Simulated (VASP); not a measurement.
# Sound and unsound inputs on YSi2Ru2

Which changes to a sound input spoil a run on YSi2Ru2, which are harmless, and which give a warning? All runs use LDA. The start is a cell from a database of measured crystal structures.

Main program and level: VASP 6.6.1; LDA; plane waves and PAW (Y_sv, Si, Ru_pv).

The database entry behind the starting cell has ideal inner coordinates that were not refined, so it need not match the best structure at ambient conditions.

**1. The structure**

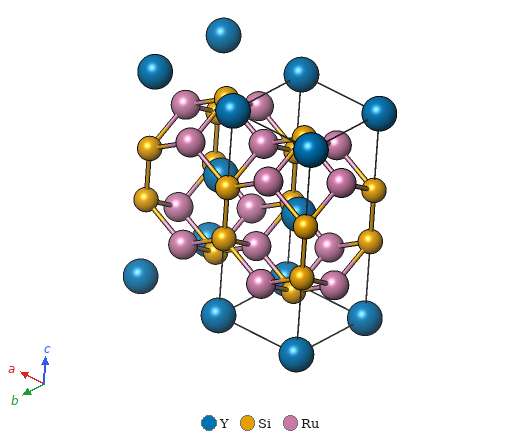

Start, viewed from a free direction; yttrium blue, silicon orange, ruthenium pink. 2×1×1 cells are drawn. This picture shows the conventional cell, with its axes. Some periodic images of atoms are drawn too.

As a file:

```cif
data_structure
_symmetry_space_group_name_H-M 'I4/mmm'
_symmetry_Int_Tables_number 139
_cell_length_a 4.1557
_cell_length_b 4.1557
_cell_length_c 9.5371
_cell_angle_alpha 90.000
_cell_angle_beta 90.000
_cell_angle_gamma 90.000
_cell_volume 164.70
loop_
_atom_site_label
_atom_site_type_symbol
_atom_site_symmetry_multiplicity
_atom_site_Wyckoff_symbol
_atom_site_fract_x
_atom_site_fract_y
_atom_site_fract_z
_atom_site_occupancy
Y1 Y 2 a 0.00000 0.00000 0.00000 1
Si1 Si 4 e 0.50000 0.50000 0.87500 1
Ru1 Ru 4 d 0.50000 0.00000 0.75000 1
```

**2. Reference run**

A single point writes out density, ELF and potential. LDA, the lowest rung, knows the local density alone.

INCAR reads:

```
SYSTEM = YSi2Ru2
PREC = Accurate
ENCUT = 400
EDIFF = 1E-06
NELM = 100
ISMEAR = -1
SIGMA = 0.05
LREAL = .FALSE.
ALGO = Normal
GGA = CA
NBANDS = 29
LASPH = .TRUE.
LORBIT = 11
LWAVE = .FALSE.
LCHARG = .TRUE.
ISIF = 2
LELF = .TRUE.
LVHAR = .TRUE.
```

POSCAR reads:

```
YSi2Ru2
1.0
   -4.1557000000      0.0000000000      0.0000000000
    0.0000000000      4.1557000000      0.0000000000
    2.0778500000     -2.0778500000     -4.7685500000
Y Si Ru
1 2 2
Direct
    0.0000000000      0.0000000000      0.0000000000
    0.6250000000      0.6250000000      0.2500000000
    0.3750000000      0.3750000000      0.7500000000
    0.7500000000      0.2500000000      0.5000000000
    0.2500000000      0.7500000000      0.5000000000
```

KPOINTS reads:

```
Automatic mesh
0
Gamma
7 7 7
0 0 0
```

Potentials, in the order of the species: Y_sv, Si and Ru_pv (LDA family, release 64).

Run with:

```sh
> mpirun -np 4 vasp_std
```

The program printed:

```text
[banner, memory and clock lines left out]
running    4 mpi-ranks, on    1 nodes
 distrk:  each k-point on    4 cores,    1 groups
 distr:  one band on    1 cores,    4 groups

 POSCAR found type information on POSCAR Y SiRu
 POSCAR found :  3 types and       5 ions
 LDA part: xc-table for (Slater(with rela. corr.)+CA(PZ))
 , standard interpolation
|                                                                             |
|           W    W    AA    RRRRR   N    N  II  N    N   GGGG   !!!           |
|           W    W   A  A   R    R  NN   N  II  NN   N  G    G  !!!           |
|           W    W  A    A  R    R  N N  N  II  N N  N  G       !!!           |
|           W WW W  AAAAAA  RRRRR   N  N N  II  N  N N  G  GGG   !            |
|           WW  WW  A    A  R   R   N   NN  II  N   NN  G    G                |
|           W    W  A    A  R    R  N    N  II  N    N   GGGG   !!!           |
|                                                                             |
|     The number of bands has been changed from the values supplied in        |
|     The orbitals not found in the WAVECAR file will be initialized with     |
|     random numbers, which is usually adequate. For correlated               |
|     calculations, however, you should redo the groundstate calculation.     |
|     I found NBANDS = 29. Now, NBANDS = 32.                                  |
|                                                                             |

 POSCAR, INCAR and KPOINTS ok, starting setup
 FFT: planning ... GRIDC
 FFT: planning ... GRID_SOFT
 FFT: planning ... GRID
 WAVECAR not read
 entering main loop
       N       E                     dE             d eps       ncg     rms          rms(c)
DAV:   1     0.330549567906E+03    0.33055E+03   -0.22327E+04  2672   0.119E+03
DAV:   2    -0.343182466978E+02   -0.36487E+03   -0.34933E+03  2840   0.364E+02
DAV:   3    -0.467927586965E+02   -0.12475E+02   -0.12193E+02  3440   0.630E+01
DAV:   4    -0.472518505232E+02   -0.45909E+00   -0.45830E+00  3824   0.929E+00
DAV:   5    -0.472569766873E+02   -0.51262E-02   -0.51246E-02  3280   0.104E+00    0.333E+01
DAV:   6    -0.452773152941E+02    0.19797E+01   -0.67520E+00  3072   0.160E+01    0.189E+01
DAV:   7    -0.451532977090E+02    0.12402E+00   -0.29334E+00  3624   0.101E+01    0.162E+01
DAV:   8    -0.448350714367E+02    0.31823E+00   -0.15176E+00  3168   0.771E+00    0.545E+00
DAV:   9    -0.448248944079E+02    0.10177E-01   -0.96749E-02  3016   0.189E+00    0.106E+00
DAV:  10    -0.448243074713E+02    0.58694E-03   -0.49073E-03  3248   0.357E-01    0.264E-01
DAV:  11    -0.448242892740E+02    0.18197E-04   -0.55763E-04  3064   0.136E-01    0.717E-02
DAV:  12    -0.448242797302E+02    0.95438E-05   -0.42911E-05  3312   0.415E-02    0.275E-02
DAV:  13    -0.448242794366E+02    0.29367E-06   -0.56825E-06  3400   0.112E-02
   1 F= -.44824279E+02 E0= -.44815446E+02  d E =-.176670E-01
```

Wall time 27 s (4 MPI ranks of Intel Xeon Platinum 8259CL at 2.50GHz (Skylake/Cascade Lake), shared host); peak memory 0.59 GiB.

Lines that name or quote the potential files are left out of all logs, and their timing lines are given in words.

Parts of OUTCAR (step 2):

```text
ion  position               nearest neighbor table
   1  0.000  0.000  0.000-   4 3.16   5 3.16   4 3.16   5 3.16   4 3.16   5 3.16   4 3.16   5 3.16
                             2 3.17   2 3.17   2 3.17   3 3.17   3 3.17   3 3.17   2 3.17   3 3.17
   2  0.625  0.625  0.250-   3 2.38   4 2.40   4 2.40   5 2.40   5 2.40   1 3.17   1 3.17   1 3.17
                             1 3.17   1 3.58
   3  0.375  0.375  0.750-   2 2.38   4 2.40   5 2.40   5 2.40   4 2.40   1 3.17   1 3.17   1 3.17
                             1 3.17   1 3.58
   4  0.750  0.250  0.500-   3 2.40   2 2.40   3 2.40   2 2.40   5 2.94   5 2.94   5 2.94   5 2.94
                             1 3.16   1 3.16   1 3.16   1 3.16
   5  0.250  0.750  0.500-   3 2.40   2 2.40   3 2.40   2 2.40   4 2.94   4 2.94   4 2.94   4 2.94
                             1 3.16   1 3.16   1 3.16   1 3.16

  LATTYP: Found a body centered tetragonal cell.
 ALAT       =     4.1557000000
 C/A-ratio  =     2.2949442934

 Subroutine GETGRP returns: Found 16 space group operations
 (whereof 16 operations were pure point group operations)

The static configuration has the point symmetry D_4h.

 Found     40 irreducible k-points:

   k-points           NKPTS =     40   k-points in BZ     NKDIM =     40   number of bands    NBANDS=     32

   dimension x,y,z NGX =    28 NGY =   28 NGZ =   40
   dimension x,y,z NGXF=    56 NGYF=   56 NGZF=   80

   ENCUT  =  400.0 eV  29.40 Ry    5.42 a.u.   6.78  6.78  9.13*2*pi/ulx,y,z

   NELECT =      47.0000    total number of electrons

 k-points in reciprocal lattice and weights: Automatic mesh
   0.00000000  0.00000000  0.00000000       0.003
   0.14285714  0.00000000  0.00000000       0.023
   0.28571429  0.00000000  0.00000000       0.023
   0.42857143  0.00000000  0.00000000       0.023
   0.14285714  0.14285714  0.00000000       0.023
   0.28571429  0.14285714  0.00000000       0.047
   0.42857143  0.14285714  0.00000000       0.047
  -0.42857143  0.14285714 -0.00000000       0.047
  -0.28571429  0.14285714  0.00000000       0.047
[...]
0.00000000  0.00000000  0.42857143       0.006
   0.14285714  0.00000000  0.42857143       0.012

 average (electrostatic) potential at core
       1 -31.7962       2 -81.8862       3 -81.8862       4 -70.8214       5 -70.8214

 E-fermi :   8.3655

 k-point     1 :       0.0000    0.0000    0.0000
  band No.  band energies     occupation
    ...
     20       7.5880      2.00000
     21       7.6922      2.00000
     22       8.0710      1.99447
     23       8.0710      1.99447
     24       8.1614      1.96682
     25       8.5191      0.08845
     26       9.8886      0.00000
     27      11.2985      0.00000
     28      11.3410      0.00000
     29      11.3410      0.00000
    ...

 k-point     2 :       0.1429    0.0000    0.0000
  band No.  band energies     occupation
    ...
     20       7.4090      2.00000
     21       7.7764      1.99998
     22       7.8407      1.99994
     23       8.0423      1.99688
     24       8.1657      1.96388
     25       8.5953      0.01996
     26       9.9879      0.00000
     27      10.4381      0.00000
     28      11.0037      0.00000
     29      12.6316      0.00000
    ...

 k-point     3 :       0.2857    0.0000    0.0000
  band No.  band energies     occupation
    ...
     20       7.2337      2.00000
     21       7.3235      2.00000
     22       7.5193      2.00000
     23       7.6131      2.00000
     24       8.1401      1.97817
     25       9.4252      0.00000
     26       9.5100      0.00000
     27      10.8620      0.00000
     28      11.0688      0.00000
     29      13.1374      0.00000
    ...

  Total       -4.4256372     -4.4256372     -2.8671766      0.0000000     -0.0000000      0.0000000
  in kB      -86.1016891    -86.1016891    -55.7815159      0.0000000     -0.0000000      0.0000000
  external PRESSURE =     -75.9949647 kB  Pullay stress =       0.0000000 kB

  energy-cutoff  :      400.00
  volume of cell :       82.35
      direct lattice vectors                 reciprocal lattice vectors
    -4.155700000  0.000000000  0.000000000    -0.240633347  0.000000000 -0.104853677
     0.000000000  4.155700000  0.000000000     0.000000000  0.240633347 -0.104853677
     2.077850000 -2.077850000 -4.768550000     0.000000000  0.000000000 -0.209707353

 POSITION                                       TOTAL-FORCE (eV/Angst)
 -----------------------------------------------------------------------------------
      0.00000      0.00000      0.00000         0.000000     -0.000000      0.000000
     -2.07785      2.07785     -1.19214        -0.000000      0.000000     -1.282274
      0.00000      0.00000     -3.57641         0.000000     -0.000000      1.282274
     -2.07785      0.00000     -2.38428        -0.000000      0.000000     -0.000000
      0.00000      2.07785     -2.38428        -0.000000     -0.000000      0.000000
 -----------------------------------------------------------------------------------
    total drift:                               -0.000000      0.000000     -0.000000

  FREE ENERGIE OF THE ION-ELECTRON SYSTEM (eV)
  ---------------------------------------------------
  free  energy   TOTEN  =       -44.8242794366 eV

  energy  without entropy=      -44.8066124532  energy(sigma->0) =      -44.81544594

 total charge
# of ion       s       p       d       f       tot
--------------------------------------------------
    1        2.193   6.368   0.958   0.043   9.562
    2        0.760   0.940   0.000   0.000   1.699
    3        0.760   0.940   0.000   0.000   1.699
    4        0.354   6.273   6.185   0.000  12.811
    5        0.354   6.273   6.185   0.000  12.811
--------------------------------------------------
tot          4.420  20.793  13.328   0.043  38.583

[... 3 further parts left out ...]
```

This run has no spin polarisation. Its electron count is odd, so without a moment it is a metal by construction. At this level the cell is under a tension of 7.6 GPa, so at these settings it is away from equilibrium.

This step gave:

```yaml
scf_cycles: 13
electrons: 47
bands: 32
irreducible_k_points: 40
symmetry_operations: 16
free_energy_toten: -44.82 eV
energy_at_zero_smearing: -44.82 eV
fermi_energy: 8.366 eV
pressure: -7.599 GPa
metallic: yes
```

Force by atom:

```tsv
atom	x (eV/Å)	y (eV/Å)	z (eV/Å)	size
Y1	0.00	0.00	0.00	0.00
Si2	0.00	0.00	-1.28	1.28
Si3	0.00	0.00	1.28	1.28
Ru4	0.00	0.00	0.00	0.00
Ru5	0.00	0.00	0.00	0.00
```

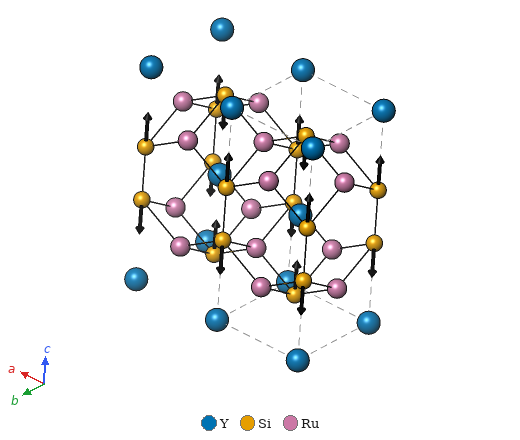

Force as arrows, the longest 1.28 eV/Å. 2×1×1 conventional cells are drawn. Some periodic images of atoms are drawn too.

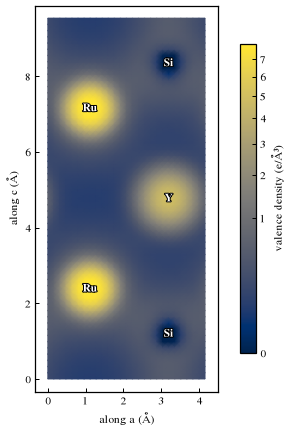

Valence density in the ac plane of the conventional cell at fractional y = 0.000, with atoms of Y and Si and Ru within 0.2 Å of it. It is the smooth field of the valence electrons, not physical close to the nuclei. The map starts off the cell's origin, so that atoms lie inside it. The colour scale is stretched toward low values.

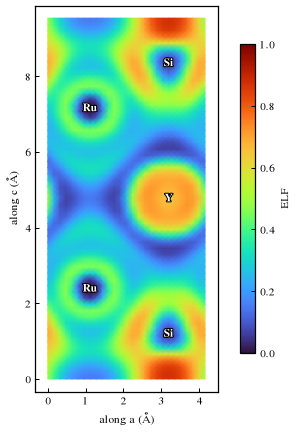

ELF in the ac plane of the conventional cell at fractional y = 0.000, with atoms of Y and Si and Ru within 0.2 Å of it. It is the smooth field of the valence electrons, not physical close to the nuclei. The map starts off the cell's origin, so that atoms lie inside it.

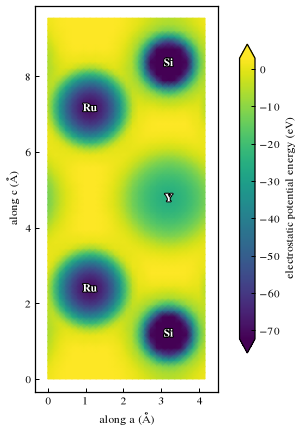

Electrostatic potential energy in the ac plane of the conventional cell at fractional y = 0.000, with atoms of Y and Si and Ru within 0.2 Å of it. With pseudopotentials it is smooth inside the atoms' cores, unlike the true potential. The map starts off the cell's origin, so that atoms lie inside it.

The pressure is -7.60 GPa and the largest force 1.282 eV/Å, so the cell is not at a minimum at these settings.

**3. A single point (LDA), changed input**

A single point gives energy, forces and stress at these settings. Some settings are moved from the usual, to see what they do.

Changes to INCAR since step 2:

```diff
@@ -14,5 +14,5 @@
 LWAVE = .FALSE.
-LCHARG = .TRUE.
+LCHARG = .FALSE.
+KPAR = 4
 ISIF = 2
-LELF = .TRUE.
-LVHAR = .TRUE.
+MAXMIX = 10
```

POSCAR is that of step 2.

KPOINTS reads:

```
Automatic mesh
0
Gamma
4 4 4
0 0 0
```

Run with:

```sh
> mpirun -np 4 vasp_std
```

The program printed:

```text
[banner, memory and clock lines left out]
running    4 mpi-ranks, on    1 nodes
 distrk:  each k-point on    1 cores,    4 groups
 distr:  one band on    1 cores,    1 groups

 POSCAR found type information on POSCAR Y SiRu
 POSCAR found :  3 types and       5 ions
 LDA part: xc-table for (Slater(with rela. corr.)+CA(PZ))
 , standard interpolation
 POSCAR, INCAR and KPOINTS ok, starting setup
 FFT: planning ... GRIDC
 FFT: planning ... GRID_SOFT
 FFT: planning ... GRID
 WAVECAR not read
 entering main loop
       N       E                     dE             d eps       ncg     rms          rms(c)
DAV:   1     0.331933268489E+03    0.33193E+03   -0.22696E+04   778   0.132E+03
DAV:   2    -0.310404525514E+02   -0.36297E+03   -0.35078E+03   814   0.393E+02
DAV:   3    -0.467145555798E+02   -0.15674E+02   -0.14876E+02  1058   0.698E+01
DAV:   4    -0.472693292167E+02   -0.55477E+00   -0.55357E+00  1095   0.105E+01
DAV:   5    -0.472790654657E+02   -0.97362E-02   -0.97347E-02   978   0.139E+00    0.332E+01
DAV:   6    -0.453468874417E+02    0.19322E+01   -0.83369E+00   852   0.178E+01    0.186E+01
DAV:   7    -0.452157792949E+02    0.13111E+00   -0.47461E+00  1184   0.115E+01    0.167E+01
DAV:   8    -0.448885130123E+02    0.32727E+00   -0.17444E+00   915   0.812E+00    0.557E+00
DAV:   9    -0.448778053278E+02    0.10708E-01   -0.16756E-01   856   0.206E+00    0.949E-01
DAV:  10    -0.448760183260E+02    0.17870E-02   -0.13813E-02   943   0.849E-01    0.241E-01
DAV:  11    -0.448759868973E+02    0.31429E-04   -0.12751E-03   878   0.216E-01    0.142E-01
DAV:  12    -0.448759746381E+02    0.12259E-04   -0.11660E-04   919   0.623E-02    0.257E-02
DAV:  13    -0.448759719861E+02    0.26520E-05   -0.25641E-05  1061   0.324E-02    0.201E-02
DAV:  14    -0.448759717554E+02    0.23076E-06   -0.36097E-06   779   0.106E-02
   1 F= -.44875972E+02 E0= -.44863880E+02  d E =-.241842E-01
```

Elapsed: 12 s, on 4 MPI ranks; peak memory 0.67 GiB.

From OUTCAR (step 3):

```text
The static configuration has the point symmetry D_4h.

 Found     13 irreducible k-points:

   k-points           NKPTS =     13   k-points in BZ     NKDIM =     13   number of bands    NBANDS=     29

   NELECT =      47.0000    total number of electrons

 E-fermi :   8.2805

 k-point     1 :       0.0000    0.0000    0.0000
  band No.  band energies     occupation
    ...
     20       7.5957      2.00000
     21       7.6967      1.99998
     22       8.0648      1.97360
     23       8.0648      1.97360
     24       8.1833      1.74949
     25       8.4889      0.03047
     26       9.8547      0.00000
     27      11.3265      0.00000
     28      11.3467      0.00000
     29      11.3467      0.00000

 k-point     2 :       0.2500    0.0000   -0.0000
  band No.  band energies     occupation
    ...
     20       7.3405      2.00000
     21       7.4512      2.00000
     22       7.6154      2.00000
     23       7.7119      1.99998
     24       8.1293      1.90721
     25       9.1535      0.00000
     26       9.6452      0.00000
     27      10.6751      0.00000
     28      11.0126      0.00000
     29      13.2963      0.00000

  Total       -4.9876901     -4.9876901     -2.3457252      0.0000000     -0.0000000     -0.0000000
  in kB      -97.0365461    -97.0365461    -45.6365699      0.0000000     -0.0000000     -0.0000000
  external PRESSURE =     -79.9032207 kB  Pullay stress =       0.0000000 kB

 POSITION                                       TOTAL-FORCE (eV/Angst)
 -----------------------------------------------------------------------------------
      0.00000      0.00000      0.00000        -0.000000      0.000000     -0.000000
     -2.07785      2.07785     -1.19214        -0.000000      0.000000     -1.179950
      0.00000      0.00000     -3.57641         0.000000     -0.000000      1.179950
     -2.07785      0.00000     -2.38428        -0.000000     -0.000000      0.000000
      0.00000      2.07785     -2.38428         0.000000      0.000000     -0.000000
 -----------------------------------------------------------------------------------
    total drift:                               -0.000000      0.000000     -0.000000

  FREE ENERGIE OF THE ION-ELECTRON SYSTEM (eV)
  ---------------------------------------------------
  free  energy   TOTEN  =       -44.8759717554 eV

  energy  without entropy=      -44.8517875388  energy(sigma->0) =      -44.86387965

 total charge
# of ion       s       p       d       f       tot
--------------------------------------------------
    1        2.190   6.366   0.963   0.043   9.562
    2        0.759   0.938   0.000   0.000   1.697
    3        0.759   0.938   0.000   0.000   1.697
    4        0.355   6.272   6.185   0.000  12.811
    5        0.355   6.272   6.185   0.000  12.811
--------------------------------------------------
tot          4.419  20.786  13.333   0.043  38.580

[... 6 parts as in an earlier step ...]

[... 6 further parts left out ...]
```

The run converged; its settings lie outside those of the reference runs, so its numbers are set aside.

Against the sound run on this cell (reference run) the energy at zero smearing moves by -9.7 meV an atom and the pressure by -0.39 GPa.

Settings moved from the usual: MAXMIX = 10 and k-mesh = 4×4×4.

The mesh holds 13 irreducible points against 40. MAXMIX acts on the way to self-consistency or on speed; a fully converged result doesn't depend on them, though slow mixing can meet EDIFF with the stress still off.

(Continued in part 2 of 3.)

[Lines on the potential files, build, host, timing and source positions are cut from VASP's logs without a mark.]

[Logs are printed without paths, hosts, clocks, repeated set-up lines and the standing remarks that a program may print on its own settings, such as how far it seeks lower states.]

[Hosts, paths, dates, database ids (printed as entryN), source tags and the programs' standing remarks are cut or masked in the printed files.]

[A measured line is paired with the nearest computed mode of its activity, which favours agreement.]

[In band tables of VASP the shares of atoms and orbitals are scaled to a sum of 1 inside the atoms' spheres.]
